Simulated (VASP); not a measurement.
# TaC: structure and properties in VASP

Aim: relax TaC, then compute properties on the relaxed cell. The steps: full relaxation (PBE + D3(BJ)), density, ELF and potential (PBE + D3(BJ)), band structure (PBE + D3(BJ)), total and projected DOS (PBE + D3(BJ)), zone-centre phonons (PBE + D3(BJ)), volume scan with PBE + D3(BJ) and fit for PBE + D3(BJ). The start is a cell from a database of measured crystal structures.

Main program and level: VASP 6.6.1; PBE with D3(BJ); plane waves and PAW (Ta_pv, C).

The database entry behind the starting cell differs from later determinations by our own check (0.1 to 0.3 % short, probably kX units), so it need not match the best structure at ambient conditions.

## 1. The starting structure

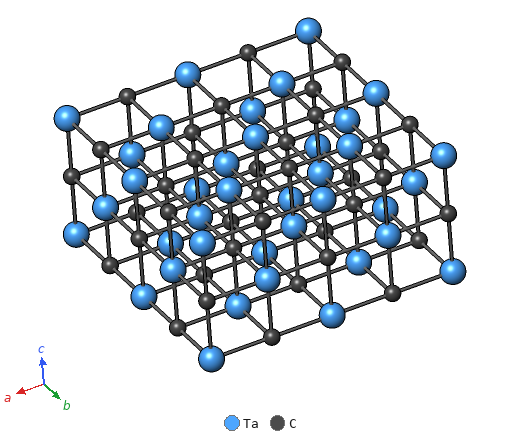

Start, viewed from a free direction; tantalum blue, carbon dark grey. 2×2×1 cells are drawn. This picture shows the conventional cell, with its axes. Some periodic images of atoms are drawn too.

## 2. Full relaxation (PBE + D3(BJ))

Properties are meant for the cell that this level of theory prefers, so cell and atoms are relaxed first (ISIF = 3) until forces and stress are small; EDIFFG sets the threshold. PBE, the usual starting point, adds the gradient of the density. A dispersion term adds the long-range attraction that semilocal functionals lack. D3 with Becke-Johnson damping keeps a finite attraction at short range.

The input, INCAR:

```
SYSTEM = TaC
PREC = Accurate
ENCUT = 520
EDIFF = 1E-06
NELM = 100
ISMEAR = 0
SIGMA = 0.05
LREAL = .FALSE.
ALGO = Normal
GGA = PE
IVDW = 12
NBANDS = 13
LORBIT = 11
LWAVE = .FALSE.
LCHARG = .FALSE.
KPAR = 2
IBRION = 2
NSW = 60
ISIF = 3
EDIFFG = -0.01
```

The input, POSCAR:

```
TaC
1.0
    0.0000000000      2.2230000000      2.2230000000
    2.2230000000      0.0000000000      2.2230000000
    2.2230000000      2.2230000000      0.0000000000
Ta C
1 1
Direct
    0.0000000000      0.0000000000      0.0000000000
    0.5000000000      0.5000000000      0.5000000000
```

The input, KPOINTS:

```
Automatic mesh
0
Gamma
9 9 9
0 0 0
```

Potentials, in the order of the species: Ta_pv and C (PBE family, release 64).

Launch:

```
> mpirun -np 2 vasp_std
```

The log of the run:

```text
[banner, memory and clock lines left out]
running    2 mpi-ranks, on    1 nodes
 distrk:  each k-point on    1 cores,    2 groups
 distr:  one band on    1 cores,    1 groups

 POSCAR found type information on POSCAR TaC
 POSCAR found :  2 types and       2 ions
 LDA part: xc-table for (Slater+PW92), standard interpolation
 POSCAR, INCAR and KPOINTS ok, starting setup
 FFT: planning ... GRIDC
 FFT: planning ... GRID_SOFT
 FFT: planning ... GRID
 WAVECAR not read
 entering main loop
       N       E                     dE             d eps       ncg     rms          rms(c)
DAV:   1     0.803130279654E+02    0.80313E+02   -0.78514E+03   910   0.113E+03
DAV:   2    -0.230541568633E+02   -0.10337E+03   -0.98806E+02  1095   0.298E+02
DAV:   3    -0.256577021482E+02   -0.26035E+01   -0.25851E+01  1063   0.436E+01
DAV:   4    -0.256742370313E+02   -0.16535E-01   -0.16526E-01  1025   0.376E+00
DAV:   5    -0.256743496758E+02   -0.11264E-03   -0.11264E-03  1058   0.291E-01    0.250E+01
DAV:   6    -0.222258672028E+02    0.34485E+01   -0.92607E+00  1045   0.270E+01    0.921E+00
DAV:   7    -0.222077027493E+02    0.18164E-01   -0.46103E-01  1045   0.518E+00    0.595E+00
DAV:   8    -0.221852325251E+02    0.22470E-01   -0.10417E-01  1075   0.251E+00    0.124E+00
DAV:   9    -0.221789832404E+02    0.62493E-02   -0.15540E-02  1025   0.816E-01    0.123E-01
DAV:  10    -0.221790243331E+02   -0.41093E-04   -0.79063E-04  1120   0.334E-01    0.475E-02
DAV:  11    -0.221789890174E+02    0.35316E-04   -0.61072E-05  1065   0.807E-02    0.103E-02
DAV:  12    -0.221789879169E+02    0.11005E-05   -0.10401E-05  1080   0.281E-02    0.351E-03
DAV:  13    -0.221789873345E+02    0.58236E-06   -0.22114E-07   490   0.462E-03
   1 F= -.23104614E+02 E0= -.23103731E+02  d E =-.231046E+02
 curvature:   0.00 expect dE= 0.000E+00 dE for cont linesearch  0.000E+00
 trial: gam= 0.00000 g(F)=  0.139E-60 g(S)=  0.556E-03 ort = 0.000E+00 (trialstep = 0.100E+01)
 search vector abs. value=  0.556E-03
 bond charge predicted
       N       E                     dE             d eps       ncg     rms          rms(c)
DAV:   1    -0.221871098119E+02   -0.81219E-02   -0.78539E-02   910   0.354E+00    0.574E-01
DAV:   2    -0.221852105036E+02    0.18993E-02   -0.25346E-03  1065   0.612E-01    0.199E-01
DAV:   3    -0.221847413533E+02    0.46915E-03   -0.79484E-04  1035   0.270E-01    0.404E-02
DAV:   4    -0.221847048361E+02    0.36517E-04   -0.94486E-05  1095   0.110E-01    0.292E-02
DAV:   5    -0.221847038810E+02    0.95519E-06   -0.57362E-06  1207   0.225E-02
   2 F= -.23104225E+02 E0= -.23103354E+02  d E =0.389012E-03
 trial-energy change:    0.000389  1 .order    0.000366   -0.000556    0.001288
 step:   0.2862(harm=  0.3013)  dis= 0.00000  next Energy=   -23.104693 (dE=-0.790E-04)
 bond charge predicted
       N       E                     dE             d eps       ncg     rms          rms(c)
DAV:   1    -0.221820301464E+02    0.26747E-02   -0.39926E-02   910   0.251E+00    0.410E-01
DAV:   2    -0.221810677399E+02    0.96241E-03   -0.12725E-03  1065   0.434E-01    0.143E-01
DAV:   3    -0.221808303584E+02    0.23738E-03   -0.41225E-04  1025   0.198E-01    0.266E-02
DAV:   4    -0.221808168967E+02    0.13462E-04   -0.43429E-05  1115   0.744E-02    0.208E-02
DAV:   5    -0.221808201854E+02   -0.32888E-05   -0.26942E-06  1178   0.154E-02    0.244E-03
DAV:   6    -0.221808201425E+02    0.42890E-07   -0.13234E-07   475   0.322E-03
   3 F= -.23104694E+02 E0= -.23103815E+02  d E =-.802168E-04
 curvature:  -0.15 expect dE=-0.799E-07 dE for cont linesearch -0.799E-07
 trial: gam=-0.02995 g(F)=  0.917E-60 g(S)=  0.531E-06 ort = 0.172E-04 (trialstep = 0.857E+00)
 search vector abs. value=  0.607E-09
 reached required accuracy - stopping structural energy minimisation
```

The job ended after 7 s (2 MPI ranks of AMD EPYC 9R14 (Zen 4), shared host; peak memory 0.25 GiB).

The logs omit lines about the potential files and the build; timing stands in the text.

OUTCAR, selected parts (step 2):

```text
ion  position               nearest neighbor table
   1  0.000  0.000  0.000-   2 2.22   2 2.22   2 2.22   2 2.22   2 2.22   2 2.22
   2  0.500  0.500  0.500-   1 2.22   1 2.22   1 2.22   1 2.22   1 2.22   1 2.22

  LATTYP: Found a face centered cubic cell.
 ALAT       =     4.4460000000

 Subroutine GETGRP returns: Found 48 space group operations
 (whereof 48 operations were pure point group operations)

The static configuration has the point symmetry O_h .

 Found     35 irreducible k-points:

   k-points           NKPTS =     35   k-points in BZ     NKDIM =     35   number of bands    NBANDS=     13

   dimension x,y,z NGX =    24 NGY =   24 NGZ =   24
   dimension x,y,z NGXF=    48 NGYF=   48 NGZF=   48

   ENCUT  =  520.0 eV  38.22 Ry    6.18 a.u.   5.85  5.85  5.85*2*pi/ulx,y,z

   NELECT =      15.0000    total number of electrons

 k-points in reciprocal lattice and weights: Automatic mesh
   0.00000000  0.00000000  0.00000000       0.001
   0.11111111  0.00000000  0.00000000       0.011
   0.22222222  0.00000000  0.00000000       0.011
   0.33333333  0.00000000  0.00000000       0.011
   0.44444444  0.00000000  0.00000000       0.011
   0.11111111  0.11111111  0.00000000       0.008
   0.22222222  0.11111111  0.00000000       0.033
   0.33333333  0.11111111  0.00000000       0.033
   0.44444444  0.11111111  0.00000000       0.033
[...]
-0.33333333  0.44444444  0.11111111       0.033
  -0.33333333  0.44444444  0.22222222       0.033

 Edisp (eV)   -0.91952

 average (electrostatic) potential at core
       1 -35.2307       2 -46.5921

 E-fermi :   8.3992

 k-point     1 :       0.0000    0.0000    0.0000
  band No.  band energies     occupation
    ...
      6       7.0874      2.00000
      7       7.0874      2.00000
      8       7.9849      2.00000
      9       7.9849      2.00000
     10       7.9849      2.00000
     11       9.0888      0.00000
     12       9.0888      0.00000
     13      15.0843      0.00000

 k-point     2 :       0.1111    0.0000    0.0000
  band No.  band energies     occupation
    ...
      5       5.7056      2.00000
      6       6.1802      2.00000
      7       6.1802      2.00000
      8       7.6873      2.00000
      9       7.6873      2.00000
     10       8.6726      0.00000
     11      10.9860      0.00000
     12      10.9860      0.00000
     13      15.7232      0.00000

 k-point     3 :       0.2222    0.0000    0.0000
  band No.  band energies     occupation
    ...
      3     -26.6750      2.00000
      4      -5.0889      2.00000
      5       3.6978      2.00000
      6       4.6491      2.00000
      7       4.6491      2.00000
      8       8.5624      0.00000
      9       8.5624      0.00000
     10       9.2998      0.00000
     11      13.5999      0.00000
     12      13.5999      0.00000
    ...

 Edisp (eV)   -0.92387

  Total       0.00271     0.00271     0.00271     0.00000    -0.00000     0.00000
  in kB       0.19710     0.19710     0.19710     0.00000    -0.00000     0.00000
  external pressure =        0.20 kB  Pullay stress =        0.00 kB

  energy-cutoff  :      520.00
  volume of cell :       22.01
      direct lattice vectors                 reciprocal lattice vectors
     0.000000000  2.224344805  2.224344805    -0.224785294  0.224785294  0.224785294
     2.224344805  0.000000000  2.224344805     0.224785294 -0.224785294  0.224785294
     2.224344805  2.224344805  0.000000000     0.224785294  0.224785294 -0.224785294

 POSITION                                       TOTAL-FORCE (eV/Angst)
 -----------------------------------------------------------------------------------
      0.00000      0.00000      0.00000         0.000000      0.000000      0.000000
      2.22434      2.22434      2.22434        -0.000000      0.000000     -0.000000
 -----------------------------------------------------------------------------------
    total drift:                                0.000000     -0.000000     -0.000000

  FREE ENERGIE OF THE ION-ELECTRON SYSTEM (eV)
  ---------------------------------------------------
  free  energy   TOTEN  =       -23.1046940166 eV

  energy  without entropy=      -23.1029359184  energy(sigma->0) =      -23.10381497

 reached required accuracy - stopping structural energy minimisation

 total charge
# of ion       s       p       d       tot
------------------------------------------
    1        0.304   6.278   2.384   8.967
    2        0.865   1.593   0.000   2.458
--------------------------------------------------
tot          1.169   7.872   2.384  11.425

[... 3 further parts left out ...]
```

CONTCAR:

```
TaC
   1.00000000000000
     0.0000000000000000    2.2243448052680557    2.2243448052680557
     2.2243448052680557    0.0000000000000000    2.2243448052680557
     2.2243448052680557    2.2243448052680557    0.0000000000000000
  Ta              C
     1     1
Direct
     0.0000000000000000    0.0000000000000000    0.0000000000000000
     0.5000000000000000    0.5000000000000000    0.5000000000000000
```

This run has no spin polarisation. Its electron count is odd, so without a moment it is a metal by construction. The k-mesh is coarse for a metal. Dispersion corrections of this kind ignore metallic screening and tend to overbind metals. The run keeps the 48 symmetry operations of its start, so it cannot find a distortion of lower symmetry.

Little changed from the start: no atom moved by 0.005 Å and no cell edge by 0.1 %.

This step gave:

| Item | Value |
| --- | --- |
| electrons | 15 |
| bands | 13 |
| irreducible k-points | 35 |
| symmetry operations | 48 |
| free energy (TOTEN) | -23.10 eV |
| energy at zero smearing | -23.10 eV |
| Fermi energy | 8.399 eV |
| pressure | 0.01971 GPa |
| metallic | yes |
| SCF cycles over all ionic steps | 24 |

It ends with forces that vanish by symmetry and a pressure of 0.02 GPa. The volume lies +0.2 % from that of the database's start.

## 3. Density, ELF and potential (PBE + D3(BJ))

The relaxed cell gets a fresh self-consistent run, on a basis set for its own volume, to fix the density and to check the remaining stress.

Edit INCAR of step 2 so:

```diff
@@ -14,7 +14,5 @@
 LWAVE = .FALSE.
-LCHARG = .FALSE.
-KPAR = 2
-IBRION = 2
-NSW = 60
-ISIF = 3
-EDIFFG = -0.01
+LCHARG = .TRUE.
+ISIF = 2
+LELF = .TRUE.
+LVHAR = .TRUE.
```

The input, POSCAR:

```
TaC
1.0
    0.0000000000      2.2243448053      2.2243448053
    2.2243448053      0.0000000000      2.2243448053
    2.2243448053      2.2243448053      0.0000000000
Ta C
1 1
Direct
    0.0000000000      0.0000000000      0.0000000000
    0.5000000000      0.5000000000      0.5000000000
```

KPOINTS is that of step 2.

Launch:

```
> mpirun -np 2 vasp_std
```

The log of the run:

```text
[banner, memory and clock lines left out]
running    2 mpi-ranks, on    1 nodes
 distrk:  each k-point on    2 cores,    1 groups
 distr:  one band on    1 cores,    2 groups

 POSCAR found type information on POSCAR TaC
 POSCAR found :  2 types and       2 ions
 LDA part: xc-table for (Slater+PW92), standard interpolation
|                                                                             |
|           W    W    AA    RRRRR   N    N  II  N    N   GGGG   !!!           |
|           W    W   A  A   R    R  NN   N  II  NN   N  G    G  !!!           |
|           W    W  A    A  R    R  N N  N  II  N N  N  G       !!!           |
|           W WW W  AAAAAA  RRRRR   N  N N  II  N  N N  G  GGG   !            |
|           WW  WW  A    A  R   R   N   NN  II  N   NN  G    G                |
|           W    W  A    A  R    R  N    N  II  N    N   GGGG   !!!           |
|                                                                             |
|     The number of bands has been changed from the values supplied in        |
|     The orbitals not found in the WAVECAR file will be initialized with     |
|     random numbers, which is usually adequate. For correlated               |
|     calculations, however, you should redo the groundstate calculation.     |
|     I found NBANDS = 13. Now, NBANDS = 14.                                  |
|                                                                             |

 POSCAR, INCAR and KPOINTS ok, starting setup
 FFT: planning ... GRIDC
 FFT: planning ... GRID_SOFT
 FFT: planning ... GRID
 WAVECAR not read
 entering main loop
       N       E                     dE             d eps       ncg     rms          rms(c)
DAV:   1     0.808631211303E+02    0.80863E+02   -0.78545E+03   980   0.105E+03
DAV:   2    -0.231110253171E+02   -0.10397E+03   -0.99390E+02  1178   0.288E+02
DAV:   3    -0.256625932496E+02   -0.25516E+01   -0.25243E+01  1178   0.409E+01
DAV:   4    -0.256766491485E+02   -0.14056E-01   -0.14054E-01  1130   0.333E+00
DAV:   5    -0.256767294594E+02   -0.80311E-04   -0.80310E-04  1126   0.230E-01    0.249E+01
DAV:   6    -0.222252400772E+02    0.34515E+01   -0.75112E+00  1140   0.251E+01    0.904E+00
DAV:   7    -0.222099106591E+02    0.15329E-01   -0.48218E-01  1232   0.493E+00    0.603E+00
DAV:   8    -0.221873734579E+02    0.22537E-01   -0.10195E-01  1154   0.251E+00    0.156E+00
DAV:   9    -0.221808442988E+02    0.65292E-02   -0.13690E-02  1130   0.802E-01    0.122E-01
DAV:  10    -0.221808668693E+02   -0.22570E-04   -0.83218E-04  1280   0.310E-01    0.401E-02
DAV:  11    -0.221808490093E+02    0.17860E-04   -0.38662E-05  1112   0.665E-02    0.881E-03
DAV:  12    -0.221808481700E+02    0.83924E-06   -0.41105E-06  1154   0.185E-02
   1 F= -.23104722E+02 E0= -.23103842E+02  d E =-.176019E-02
```

The job ended after 4.6 s (2 MPI ranks; peak memory 0.21 GiB; 7.8 s of CPU time).

OUTCAR, selected parts (step 3):

```text
  LATTYP: Found a face centered cubic cell.
 ALAT       =     4.4486896106

The static configuration has the point symmetry O_h .

 Found     35 irreducible k-points:

   k-points           NKPTS =     35   k-points in BZ     NKDIM =     35   number of bands    NBANDS=     14

   NELECT =      15.0000    total number of electrons

 E-fermi :   8.3992

 k-point     1 :       0.0000    0.0000    0.0000
  band No.  band energies     occupation
    ...
      6       7.0873      2.00000
      7       7.0873      2.00000
      8       7.9852      2.00000
      9       7.9852      2.00000
     10       7.9852      2.00000
     11       9.0888      0.00000
     12       9.0888      0.00000
     13      15.0845      0.00000
     14      18.4915      0.00000

 k-point     2 :       0.1111    0.0000    0.0000
  band No.  band energies     occupation
    ...
      5       5.7057      2.00000
      6       6.1803      2.00000
      7       6.1803      2.00000
      8       7.6872      2.00000
      9       7.6872      2.00000
     10       8.6728      0.00000
     11      10.9861      0.00000
     12      10.9861      0.00000
     13      15.7234      0.00000
     14      19.3477      0.00000

 Edisp (eV)   -0.92387

  Total       0.00178     0.00178     0.00178     0.00000     0.00000     0.00000
  in kB       0.12923     0.12923     0.12923     0.00000     0.00000     0.00000
  external pressure =        0.13 kB  Pullay stress =        0.00 kB

 POSITION                                       TOTAL-FORCE (eV/Angst)
 -----------------------------------------------------------------------------------
      0.00000      0.00000      0.00000         0.000000      0.000000     -0.000000
      2.22434      2.22434      2.22434         0.000000      0.000000      0.000000
 -----------------------------------------------------------------------------------
    total drift:                                0.000000     -0.000000     -0.000000

  FREE ENERGIE OF THE ION-ELECTRON SYSTEM (eV)
  ---------------------------------------------------
  free  energy   TOTEN  =       -23.1047220440 eV

  energy  without entropy=      -23.1029618524  energy(sigma->0) =      -23.10384195

[... 7 parts as in an earlier step ...]

[... 5 further parts left out ...]
```

This step gave:

| Property | Result |
| --- | --- |
| SCF cycles | 12 |
| bands | 14 |
| pressure | 0.01292 GPa |

Valence electrons inside each PAW sphere by angular momentum. Sphere charges, by row:

| atom | s (e) | p (e) | d (e) | tot (e) |
| --- | --- | --- | --- | --- |
| Ta1 | 0.304 | 6.278 | 2.384 | 8.967 |
| C2 | 0.865 | 1.593 | 0 | 2.458 |

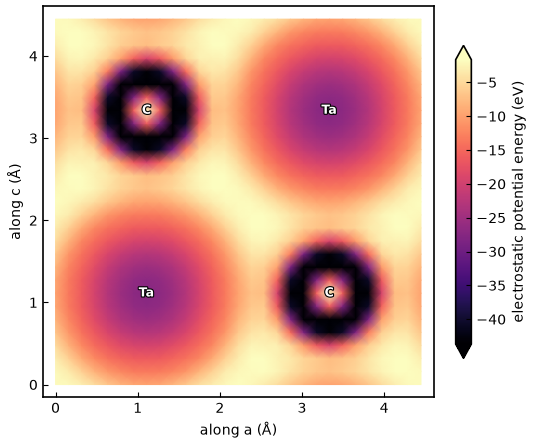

Electrostatic potential energy in the ac plane of the conventional cell at fractional y = 0.000, with atoms of Ta and C within 0.2 Å of it. With pseudopotentials it is smooth inside the atoms' cores, unlike the true potential. The map starts off the cell's origin, so that atoms lie inside it.

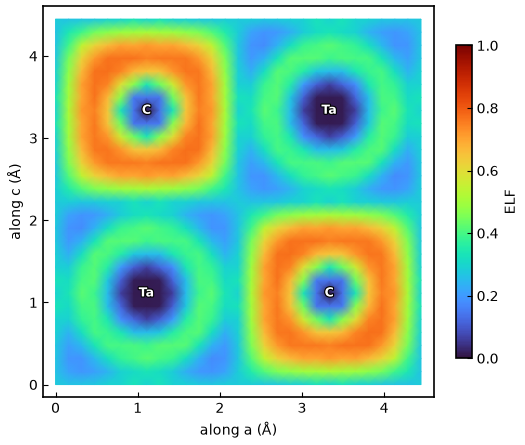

ELF in the ac plane of the conventional cell at fractional y = 0.000, with atoms of Ta and C within 0.2 Å of it. It is the smooth field of the valence electrons, not physical close to the nuclei. The map starts off the cell's origin, so that atoms lie inside it.

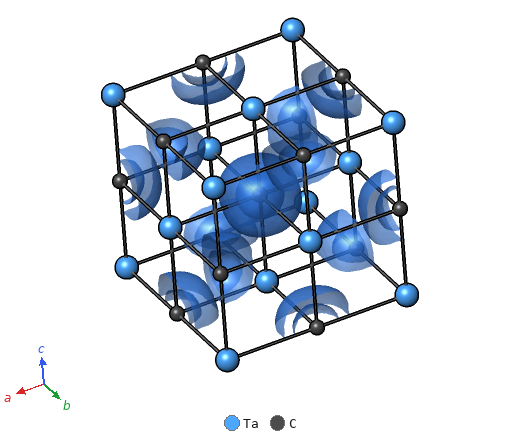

Surface of ELF = 0.7.

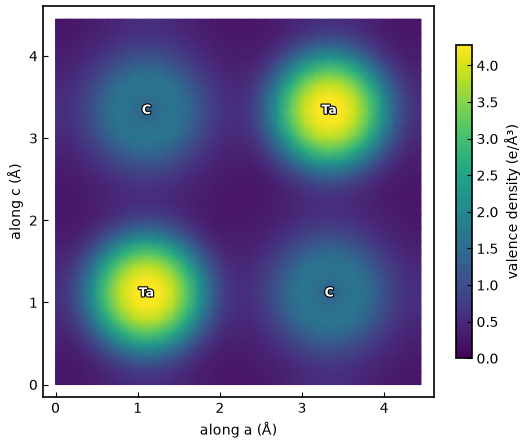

Valence density in the ac plane of the conventional cell at fractional y = 0.000, with atoms of Ta and C within 0.2 Å of it. It is the smooth field of the valence electrons, not physical close to the nuclei. The map starts off the cell's origin, so that atoms lie inside it.

In this run the pressure is 0.01 GPa, small enough to go on.

(Continued in part 2 of 4.)

[Lines on the potential files, build, host, timing and source positions are cut from VASP's logs without a mark.]

[Logs are printed without paths, hosts, clocks, repeated set-up lines and the standing remarks that a program may print on its own settings, such as how far it seeks lower states.]

[Hosts, paths, dates, database ids (printed as entryN), source tags and the programs' standing remarks are cut or masked in the printed files.]

[A measured line is paired with the nearest computed mode of its activity, which favours agreement.]

[In band tables of VASP the shares of atoms and orbitals are scaled to a sum of 1 inside the atoms' spheres.]
